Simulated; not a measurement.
# The hydrogen on a lattice site H_O in Al2O3 (R-3c) at charge +1

One charge state (+1) of a hydrogen on a lattice site in Al2O3 (R-3c), run in a cell of 80 host atoms with 1 O taken out and 1 H put in.

Calculated with an electronic-structure code; plane-wave PAW DFT, PBEsol; relaxation and single points of a defect supercell at fixed charge in a uniform background.

## (1) The starting structure

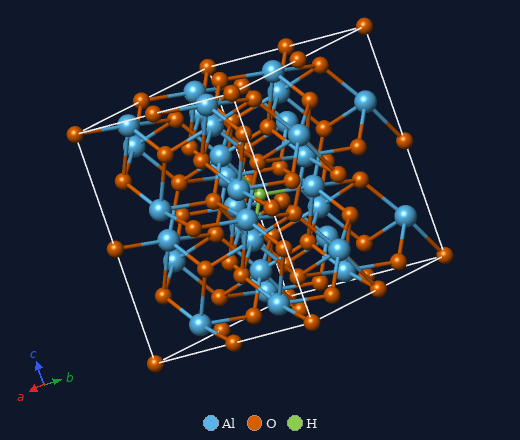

The cell as given, slightly off an axis (aluminium blue, oxygen orange, hydrogen green). Bonds to atoms that aren't drawn are left out. Some periodic images of atoms are drawn too.

The cell holds 80 atoms: 32 Al, 47 O and 1 H. Its edges and angles: a = 10.280 Å, b = 10.280 Å, c = 10.280 Å, α = 55.3°, β = 55.3°, γ = 55.3°. It derives from Al2O3 (space group R-3c). Nearest the centre at fractional (0.625, 0.278, 0.472): H49 at 0.00 Å, Al41 at 1.86 Å, Al2 at 1.86 Å, Al54 at 1.97 Å, Al53 at 1.97 Å, O16 at 2.53 Å, O80 at 2.53 Å, O58 at 2.62 Å. The cell carries charge +1.

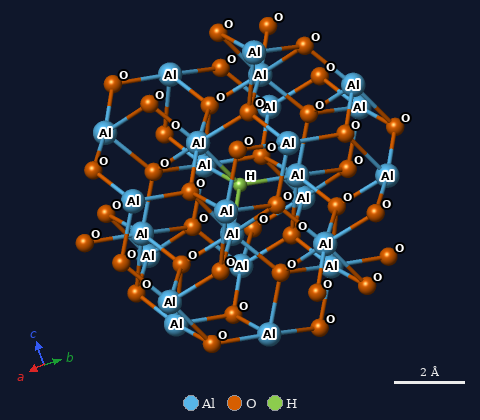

The atoms within 5 Å of the centre.

Known beforehand: the electronic dielectric constant, (3.30, 3.30, 3.26), and the static one, (9.72, 9.72, 11.81), computed on the host (DFPT, PBEsol).

The cell's shortest repeat is 9.5 Å.

## (2) Relaxing the atoms, PBEsol

Random displacements of about 0.05 Å break the site symmetry at the start, so that the relaxation can reach a distorted minimum if there is one. Forces are taken at one point at (¼, ¼, ¼). The cell holds 1 electron fewer than the neutral one, with a uniform background that keeps it neutral on the whole.

The input, qp1.relax/input.yaml:

```yaml
crystal:
  lattice:
    - [4.77386743, 2.75619364, 8.67653806]
    - [-4.77386743, 2.75619364, 8.67653806]
    - [0.0, -5.51238729, 8.67653806]
  atoms:
    - { symbol: Al, position: [0.32396044, 0.32396044, 0.32396044] }
    - { symbol: Al, position: [0.42603956, 0.42603956, 0.42603956] }
    - { symbol: Al, position: [0.07396044, 0.07396044, 0.07396044] }
    - { symbol: Al, position: [0.17603956, 0.17603956, 0.17603956] }
    - { symbol: O, position: [0.22207012, 0.02792988, 0.375] }
    - { symbol: O, position: [0.47207012, 0.125, 0.27792988] }
    - { symbol: O, position: [0.02792988, 0.375, 0.22207012] }
    - { symbol: O, position: [0.375, 0.22207012, 0.02792988] }
    - { symbol: O, position: [0.125, 0.27792988, 0.47207012] }
    - { symbol: O, position: [0.27792988, 0.47207012, 0.125] }
    - { symbol: Al, position: [0.32396044, 0.32396044, 0.82396044] }
    - { symbol: Al, position: [0.42603956, 0.42603956, 0.92603956] }
    - { symbol: Al, position: [0.07396044, 0.07396044, 0.57396044] }
    - { symbol: Al, position: [0.17603956, 0.17603956, 0.67603956] }
    - { symbol: O, position: [0.22207012, 0.02792988, 0.875] }
    - { symbol: O, position: [0.47207012, 0.125, 0.77792988] }
    - { symbol: O, position: [0.02792988, 0.375, 0.72207012] }
    - { symbol: O, position: [0.375, 0.22207012, 0.52792988] }
    - { symbol: O, position: [0.125, 0.27792988, 0.97207012] }
    - { symbol: O, position: [0.27792988, 0.47207012, 0.625] }
    - { symbol: Al, position: [0.32396044, 0.82396044, 0.32396044] }
    - { symbol: Al, position: [0.42603956, 0.92603956, 0.42603956] }
    - { symbol: Al, position: [0.07396044, 0.57396044, 0.07396044] }
    - { symbol: Al, position: [0.17603956, 0.67603956, 0.17603956] }
    - { symbol: O, position: [0.22207012, 0.52792988, 0.375] }
    - { symbol: O, position: [0.47207012, 0.625, 0.27792988] }
    - { symbol: O, position: [0.02792988, 0.875, 0.22207012] }
    - { symbol: O, position: [0.375, 0.72207012, 0.02792988] }
    - { symbol: O, position: [0.125, 0.77792988, 0.47207012] }
    - { symbol: O, position: [0.27792988, 0.97207012, 0.125] }
    - { symbol: Al, position: [0.32396044, 0.82396044, 0.82396044] }
    - { symbol: Al, position: [0.42603956, 0.92603956, 0.92603956] }
    - { symbol: Al, position: [0.07396044, 0.57396044, 0.57396044] }
    - { symbol: Al, position: [0.17603956, 0.67603956, 0.67603956] }
    - { symbol: O, position: [0.22207012, 0.52792988, 0.875] }
    - { symbol: O, position: [0.47207012, 0.625, 0.77792988] }
    - { symbol: O, position: [0.02792988, 0.875, 0.72207012] }
    - { symbol: O, position: [0.375, 0.72207012, 0.52792988] }
    - { symbol: O, position: [0.125, 0.77792988, 0.97207012] }
    - { symbol: O, position: [0.27792988, 0.97207012, 0.625] }
    - { symbol: Al, position: [0.82396044, 0.32396044, 0.32396044] }
    - { symbol: Al, position: [0.92603956, 0.42603956, 0.42603956] }
    - { symbol: Al, position: [0.57396044, 0.07396044, 0.07396044] }
    - { symbol: Al, position: [0.67603956, 0.17603956, 0.17603956] }
    - { symbol: O, position: [0.72207012, 0.02792988, 0.375] }
    - { symbol: O, position: [0.97207012, 0.125, 0.27792988] }
    - { symbol: O, position: [0.52792988, 0.375, 0.22207012] }
    - { symbol: O, position: [0.875, 0.22207012, 0.02792988] }
    - { symbol: H, position: [0.625, 0.27792988, 0.47207012] }
    - { symbol: O, position: [0.77792988, 0.47207012, 0.125] }
    - { symbol: Al, position: [0.82396044, 0.32396044, 0.82396044] }
    - { symbol: Al, position: [0.92603956, 0.42603956, 0.92603956] }
    - { symbol: Al, position: [0.57396044, 0.07396044, 0.57396044] }
    - { symbol: Al, position: [0.67603956, 0.17603956, 0.67603956] }
    - { symbol: O, position: [0.72207012, 0.02792988, 0.875] }
    - { symbol: O, position: [0.97207012, 0.125, 0.77792988] }
    - { symbol: O, position: [0.52792988, 0.375, 0.72207012] }
    - { symbol: O, position: [0.875, 0.22207012, 0.52792988] }
    - { symbol: O, position: [0.625, 0.27792988, 0.97207012] }
    - { symbol: O, position: [0.77792988, 0.47207012, 0.625] }
    - { symbol: Al, position: [0.82396044, 0.82396044, 0.32396044] }
    - { symbol: Al, position: [0.92603956, 0.92603956, 0.42603956] }
    - { symbol: Al, position: [0.57396044, 0.57396044, 0.07396044] }
    - { symbol: Al, position: [0.67603956, 0.67603956, 0.17603956] }
    - { symbol: O, position: [0.72207012, 0.52792988, 0.375] }
    - { symbol: O, position: [0.97207012, 0.625, 0.27792988] }
    - { symbol: O, position: [0.52792988, 0.875, 0.22207012] }
    - { symbol: O, position: [0.875, 0.72207012, 0.02792988] }
    - { symbol: O, position: [0.625, 0.77792988, 0.47207012] }
    - { symbol: O, position: [0.77792988, 0.97207012, 0.125] }
    - { symbol: Al, position: [0.82396044, 0.82396044, 0.82396044] }
    - { symbol: Al, position: [0.92603956, 0.92603956, 0.92603956] }
    - { symbol: Al, position: [0.57396044, 0.57396044, 0.57396044] }
    - { symbol: Al, position: [0.67603956, 0.67603956, 0.67603956] }
    - { symbol: O, position: [0.72207012, 0.52792988, 0.875] }
    - { symbol: O, position: [0.97207012, 0.625, 0.77792988] }
    - { symbol: O, position: [0.52792988, 0.875, 0.72207012] }
    - { symbol: O, position: [0.875, 0.72207012, 0.52792988] }
    - { symbol: O, position: [0.625, 0.77792988, 0.97207012] }
    - { symbol: O, position: [0.77792988, 0.97207012, 0.625] }
  host:
    repeats: [2, 2, 2]
    atoms:
      - { symbol: Al, position: [0.64792089, 0.64792089, 0.64792089] }
      - { symbol: Al, position: [0.85207911, 0.85207911, 0.85207911] }
      # ... 8 more atoms of the perfect host
total_charge: 1
basis:
  ecutwfc: 420
  xc_grid: 2
hamiltonian:
  xc: pbesol
kpoints:
  mp_grid: { grid: [1, 1, 1], shift: [0.25, 0.25, 0.25] }
scf:
  occupations: { method: fixed }
  max_iter: 60
output:
  forces: true
  charged_corrections:
    epsilon: [3.3, 3.3, 3.26]
    static_epsilon: [9.72, 9.72, 11.81]
    defect_position: [0.625, 0.278073, 0.471927]
relax:
  f_tol: 0.02
  max_steps: 80
  random_displacement: { amplitude: 0.05, seed: 3379 }
checkpoint:
  write: "../qp1.relax.run"
  compress: false
  write_wavefunctions: true
  write_every: 100000
```

Launch:

```console
$ dft run input.yaml --threads 8 --pin off --max-ram 22609MiB --backend cpu --events-out ev --progress --plain --runs-dir out
```

Numbers of over 12 decimals in the logs are rounded to 6 here.

Output:

```text
[... repeated set-up lines and file paths are left out, and long positions are rounded to six places ...]
Engine: dft, aarch64-unknown-linux-gnu
Pseudopotentials: kind: paw
Pseudopotential: Al, paw, valence charge 3, recommended cutoff 420 eV (normal), Al.paw
Pseudopotential: O, paw, valence charge 6, recommended cutoff 420 eV (normal), O.paw
Pseudopotential: H, paw, valence charge 1, recommended cutoff 420 eV (normal), H.paw
Functional definition: PBEsol
  exchange = pbesol_x
  correlation = pbesol_c
Crystal: 80 atoms, lattice volume = 684.980 Å³
Basis set: ecut = 420 eV, 13367 PW (Γ), exchange–correlation on 144×144×144 points (8 copies of the dense FFT grid, shifted against one another)
Bands: 269, of which v1, the nominal top of the filled ones, is band 189 counted from 1 (188 counted from 0)
Symmetry: 1 space group operations
k-points: 1
Non-local potential: Al, projectors of the file, l = 0: 2, l = 1: 2, l = 2: 1
Non-local potential: O, projectors of the file, l = 0: 2, l = 1: 2, l = 2: 1
Non-local potential: H, projectors of the file, l = 0: 2, l = 1: 1
PAW form: soft (Blöchl's): semilocal exchange-correlation on the pseudo side does not see the compensation charge
PAW frozen core: Al, regenerated for the run's functional, and the local potential with it (the file was generated under x = pbe(κ = 0.804, μ = 0.219515), c = pbe(β = 0.066725))
PAW frozen core: O, regenerated for the run's functional, and the local potential with it (the file was generated under x = pbe(κ = 0.804, μ = 0.219515), c = pbe(β = 0.066725))
PAW one-centre angular grid: Al, 110 points (default); XC on 64 Gauss nodes
PAW one-centre angular grid: O, 110 points (default); XC on 64 Gauss nodes
PAW one-centre angular grid: H, 110 points (default); XC on 64 Gauss nodes
Initial density: superposition of atomic densities (neutral atoms scaled as one to the charged cell's electrons: chi_scale 0, normalization atom), corrected by the library's trained network
Initial wavefunctions: pseudopotential atomic-orbital guess
Functional: x = pbesol(κ = 0.804, μ = 0.123457), c = pbesol(β = 0.046)
SCF iter   1: F=—  HF=-43290.468543 eV  |F-HF|=—  |Δ(HF+E_count)|=         —  Δρ=9.97e-3  dr2=7.79e-1  ethr=1.77e-3  ⟨swp⟩=4.0  Hψ=855  notcnv=0  defer=77
preconditioner: auto → Resta (q_TF=auto, 2.471 Å⁻¹)  ε∞=3.6  [insulator: Δε(μ)=5.286 eV  Ē_g=17.231 eV  n_scr=174 (ndim 8)  ℏωp=27.6 eV  f_vac=0.000  ε∞_Penn≈3.6]
SCF iter   2: F=—  HF=-43290.242759 eV  |F-HF|=—  |Δ(HF+E_count)|=   2.26e-1  Δρ=2.24e-3  dr2=1.14e-1  ethr=2.06e-4  ⟨swp⟩=2.0  Hψ=386  notcnv=0  defer=78
SCF iter   3: F=—  HF=-43290.212082 eV  |F-HF|=—  |Δ(HF+E_count)|=   3.07e-2  Δρ=1.20e-3  dr2=2.18e-2  ethr=3.00e-5  ⟨swp⟩=3.0  Hψ=339  notcnv=0  defer=78
SCF iter   4: F=—  HF=-43290.205049 eV  |F-HF|=—  |Δ(HF+E_count)|=   7.03e-3  Δρ=4.24e-4  dr2=8.67e-4  ethr=5.78e-6  ⟨swp⟩=3.0  Hψ=423  notcnv=0  defer=78
SCF iter   5: F=—  HF=-43290.205467 eV  |F-HF|=—  |Δ(HF+E_count)|=   4.19e-4  Δρ=2.70e-4  dr2=3.62e-4  ethr=2.29e-7  ⟨swp⟩=2.0  Hψ=384  notcnv=0  defer=78
SCF iter   6: F=-43290.205374 eV  HF=-43290.205373 eV  |F-HF|=1.17e-6  |Δ(HF+E_count)|=   9.48e-5  Δρ=3.21e-5  dr2=4.13e-6  ethr=2.65e-9  ⟨swp⟩=3.0  Hψ=1024  notcnv=0
SCF 1 converged in 6 iterations: F = -43290.205374 eV  dr2 = 4.13e-6
  greatest PAW one-centre occupation: 0.859 electrons in one spin orbital (limit 2), on the O atom at site 15 (counted from 0), in its partial waves of l = 0
relax step   1: F+E_penalty+E_count = -43290.20537375 eV  Δ(F+E_penalty+E_count) = +0.000e0 eV  max|allowed force component| = 2.555e0 eV/Å  Δτ_max = 0.0000 Å  (6 SCF iters, dr2 threshold 1.00e-5 eV, accepted)
[... the SCF cycles and remarks between the steps are left out from here to the last step ...]
relax step   2: F+E_penalty+E_count = -43292.23374751 eV  Δ(F+E_penalty+E_count) = -2.028e0 eV  max|allowed force component| = 1.125e0 eV/Å  Δτ_max = 0.1067 Å  (5 SCF iters, dr2 threshold 1.00e-4 eV, accepted)
relax step   3: F+E_penalty+E_count = -43293.08758133 eV  Δ(F+E_penalty+E_count) = -8.538e-1 eV  max|allowed force component| = 1.248e-1 eV/Å  Δτ_max = 0.0826 Å  (5 SCF iters, dr2 threshold 7.91e-5 eV, accepted)
relax step   4: F+E_penalty+E_count = -43293.09584749 eV  Δ(F+E_penalty+E_count) = -8.266e-3 eV  max|allowed force component| = 3.713e-2 eV/Å  Δτ_max = 0.0129 Å  (5 SCF iters, dr2 threshold 9.74e-7 eV, accepted)
SCF iter   1: F=—  HF=-43293.095951 eV  |F-HF|=—  |Δ(HF+E_count)|=         —  Δρ=2.32e-4  dr2=3.97e-4  ethr=7.42e-7  ⟨swp⟩=4.0  Hψ=525  notcnv=0  defer=78
SCF iter   2: F=—  HF=-43293.095866 eV  |F-HF|=—  |Δ(HF+E_count)|=   8.46e-5  Δρ=1.23e-4  dr2=1.10e-4  ethr=1.05e-7  ⟨swp⟩=1.0  Hψ=277  notcnv=0  defer=77
SCF iter   3: F=—  HF=-43293.095830 eV  |F-HF|=—  |Δ(HF+E_count)|=   3.63e-5  Δρ=4.00e-5  dr2=8.01e-6  ethr=2.91e-8  ⟨swp⟩=2.0  Hψ=334  notcnv=0  defer=75
SCF iter   4: F=—  HF=-43293.096340 eV  |F-HF|=—  |Δ(HF+E_count)|=   5.10e-4  Δρ=8.56e-6  dr2=4.01e-7  ethr=2.12e-9  ⟨swp⟩=2.0  Hψ=381  notcnv=0  defer=75
SCF iter   5: F=-43293.096340 eV  HF=-43293.096340 eV  |F-HF|=1.15e-8  |Δ(HF+E_count)|=   6.20e-8  Δρ=2.09e-6  dr2=2.20e-8  ethr=2.65e-11  ⟨swp⟩=4.0  Hψ=761  notcnv=0
SCF 5 converged in 5 iterations: F = -43293.096340 eV  dr2 = 2.20e-8
relax step   5: F+E_penalty+E_count = -43293.09633965 eV  Δ(F+E_penalty+E_count) = -4.922e-4 eV  max|allowed force component| = 5.536e-3 eV/Å  Δτ_max = 0.0066 Å  (5 SCF iters, accepted)
NSCF: frozen V_eff on 1 k-points
the band table was solved once a step of the walk had ended and its energy, with any forces and stress, was formed, with the checks that follow a solve (1422 applications of the Hamiltonian). They found nothing against the state; [...]
SCF converged after 5 iterations
Free energy (F): -43293.096340 eV
Harris-Foulkes:  -43293.096340 eV  (|F-HF|=1.15e-8)
Internal energy: -43293.096340 eV  (E = F + TS)
E sigma→0 (E₀):  -43293.096340 eV
Fermi energy:    7.382121 eV
--- Per-component energies (eV) ---
  E_band       = 428.100324
  E_kinetic    = 9243.580943
  E_local      = -15811.787202  (includes V_loc(G=0)·N_el)
  E_nonlocal   = 2562.476947
  E_hartree    = 5852.308709
  E_xc         = -4771.020271
  E_vxc        = -5443.716023  (∫ρ·V_xc dr)
  E_paw        = -21740.438037  (= ΣΔE_a)
  E_vpaw       = -1827.191058  (= ΣTr[D̂ρ^β])
  E_aug_tail   = 0.117352  (compensation charges beyond the density's cutoff)
  E_ewald      = -18630.605761
  E_core_change = 2.270981  (= ΣΔE_core)
  E_smearing   = -0.000000  (= −TS)
  E_closure    = 0.000000  (closes the sum)
  E_deformation_potential = 18.481371  (in the stress; not in F)
  Σ components = -43293.096340   (vs F -43293.096340, Δ=0.00e0)
--- Forces (eV/Å), atoms counted from 1 ---
  atom   1  Al    -0.00227363     0.00006091     0.00142295
  atom   2  Al     0.00334225     0.00075281     0.00270911
  [... 13 atoms left out ...]
  atom  16  O      0.00133865    -0.00263147    -0.00075969
  [... 1 atom left out ...]
  atom  18  O      0.00203199    -0.00026978     0.00164892
  [... 22 atoms left out ...]
  atom  41  Al    -0.00224785    -0.00261893    -0.00316438
  [... 7 atoms left out ...]
  atom  49  H     -0.00367518     0.00553586     0.00061811
  [... 3 atoms left out ...]
  atom  53  Al    -0.00270695     0.00236746     0.00444735
  atom  54  Al    -0.00048921     0.00346585    -0.00420112
  [... 3 atoms left out ...]
  atom  58  O     -0.00035360    -0.00178212    -0.00109970
  [... 6 atoms left out ...]
  atom  65  O     -0.00034070    -0.00018868     0.00392529
  [... 14 atoms left out ...]
  atom  80  O      0.00071011    -0.00165848     0.00017002
  max |Σ_I F_I| component: 1.31e-5 eV/Å
--- Charged-cell corrections in eV (Makov–Payne, q = +1.000 e, ε = [9.720, 9.720, 11.810]) ---
  F (periodic)     = -43293.096340  (uncorrected; the corrections below are reported, never added to it)
  E_corr1          = +0.227441  (monopole, q²α_M/2ε̄L, of the cell on which ε is isotropic)
  F Makov-Payne    = -43292.868899  (F + E_corr1; no measured alignment; for a localised charge, not one spread in a band: unchecked)
  no potential alignment in this run, which stands beside a crystal: run the host's input off dft write-host-input, and read the two finished runs by dft place-levels (neither reads a slab, a wire or a sheet, whose cell leaves a vacuum)
--- Band table (eV) ---
  k-point 0: bands = ["-11.5725", "-11.0620", "-10.6639", "-10.6096", [... 261 left out ...] "20.3482", "20.4198", "20.4756", "20.6019"]
--- Relaxed structure (5 steps of the walk, 5 accepted, 0 SCFs on fresh bases) ---
  F+E_penalty+E_count = -43293.09633965 eV   max|allowed force component| = 5.536e-3 eV/Å
  atoms:
    - { symbol: Al, position: [0.322819, 0.323785, 0.322143] }
    - { symbol: Al, position: [0.415229, 0.433780, 0.421841] }
    [... 13 atoms left out ...]
    - { symbol: O, position: [0.475971, 0.128490, 0.769943] }
    [... 1 atom left out ...]
    - { symbol: O, position: [0.377659, 0.223425, 0.527101] }
    [... 22 atoms left out ...]
    - { symbol: Al, position: [0.834400, 0.328685, 0.316744] }
    [... 7 atoms left out ...]
    - { symbol: H, position: [0.624823, 0.289742, 0.460742] }
    [... 3 atoms left out ...]
    - { symbol: Al, position: [0.570068, 0.064344, 0.580034] }
    - { symbol: Al, position: [0.679559, 0.170482, 0.686190] }
    [... 3 atoms left out ...]
    - { symbol: O, position: [0.871963, 0.223421, 0.527101] }
    [... 6 atoms left out ...]
    - { symbol: O, position: [0.722171, 0.526666, 0.374492] }
    [... 14 atoms left out ...]
    - { symbol: O, position: [0.773666, 0.980567, 0.622046] }
```

It took 27 s on 8 threads of Arm Neoverse V2, shared host; peak memory 1.4 GiB.

Relaxation path:

| step | energy less that of the first step (eV) | largest force component (eV/Å) |
| --- | --- | --- |
| 1 | 0.0000 | 2.5552 |
| 2 | -2.0284 | 1.1253 |
| 3 | -2.8822 | 0.1248 |
| 4 | -2.8905 | 0.0371 |
| 5 | -2.8910 | 0.0055 |

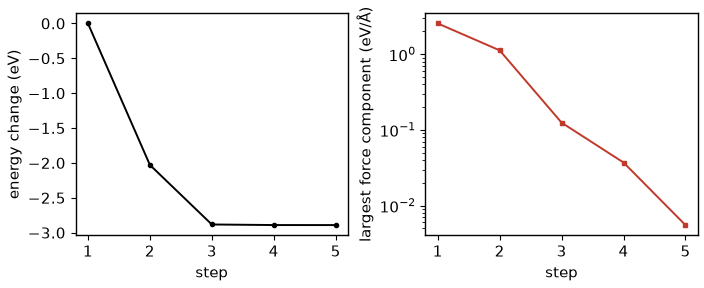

Energy and largest force along the relaxation.

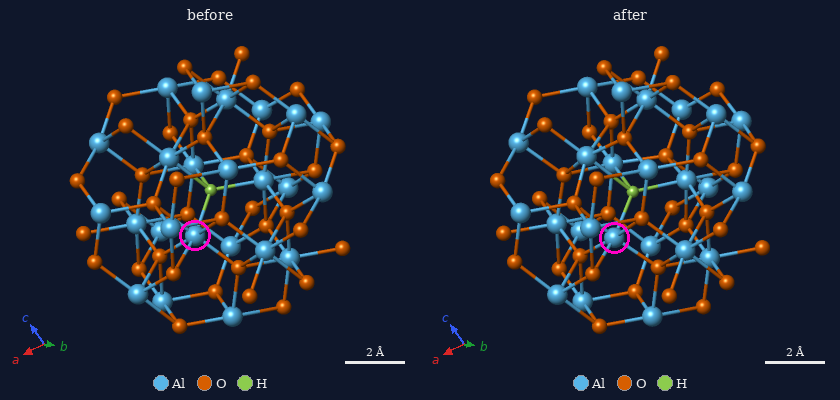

Before and after: the atoms that start within 5 Å of the centre. Al41, which moves most, is ringed if it is among them.

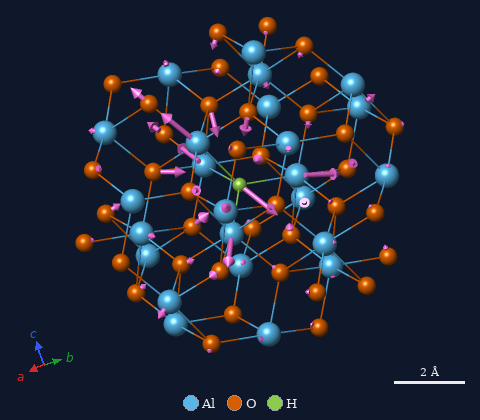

Displacements in the relaxation from the typed sites near the centre, exaggerated, the mean shift taken out; the longest in the cell stands for 0.11 Å.

The atoms that moved most (Å, from the sites as typed, ahead of the random displacement, the mean shift of all atoms taken out):

```
atom      dx      dy      dz  length
Al41   0.032   0.078   0.066   0.107
 Al2  -0.084   0.011  -0.066   0.107
Al54   0.048  -0.065   0.067   0.105
Al53   0.032  -0.074  -0.067   0.105
 H49  -0.052   0.091   0.000   0.105
 O16   0.007   0.061  -0.008   0.062
 O80  -0.056   0.025   0.008   0.062
 O45  -0.037  -0.004   0.037   0.052
```

The largest force component ends at 0.0055 eV/Å, within the tolerance of 0.02 eV/Å. The energy fell by 2.89 eV, counted from the randomly displaced start.

Neighbours of H49 at the end:

```
atom  distance (Å)
 Al2         1.916
Al41         1.916
Al53         2.158
Al54         2.158
 O80         2.560
 O16         2.560
 O18         2.618
 O58         2.618
 O47         2.650
 O65         2.651
```

(Continued in part 2 of 2.)

[Logs are printed without paths, hosts, clocks, repeated set-up lines and the standing remarks that a program may print on its own settings, such as how far it seeks lower states.]

[Hosts, paths, dates, database ids (printed as entryN), source tags and the programs' standing remarks are cut or masked in the printed files.]

[A defect's name tells the site on which it was built; relaxed atoms can leave that site.]

[For some hosts the program warned that the k-mesh of the response run may be too coarse for force constants and the static dielectric constant; such warnings are not shown here.]
